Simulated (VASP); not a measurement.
# HfO₂: electron bands

HfO₂ in the cubic space group Fm3̄m; a = 5.115 Å. The bands below were taken from an r²SCAN calculation by VASP (a plane-wave cutoff of 460 eV and 8 × 8 × 8 k-points). Dots are the computed points. Zero is the top of the valence band.

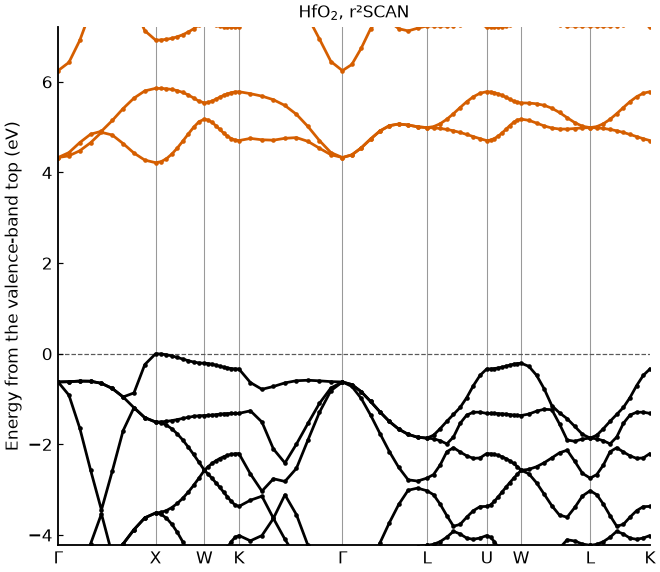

Both band edges lie at X on this path. The smallest gap on the path, 4.22 eV, is a vertical one to within 0.01 eV. The run leaves out spin–orbit coupling, which for Hf splits and shifts bands noticeably. Pure HfO₂ takes this form only at high temperature.

Measured cost: 31 s on 4 MPI ranks of Intel Xeon 6975P-C (Granite Rapids), shared host (VASP, SCF and bands, r2SCAN, HfO2, 3 atoms, k-mesh 8×8×8, cutoff 460 eV).
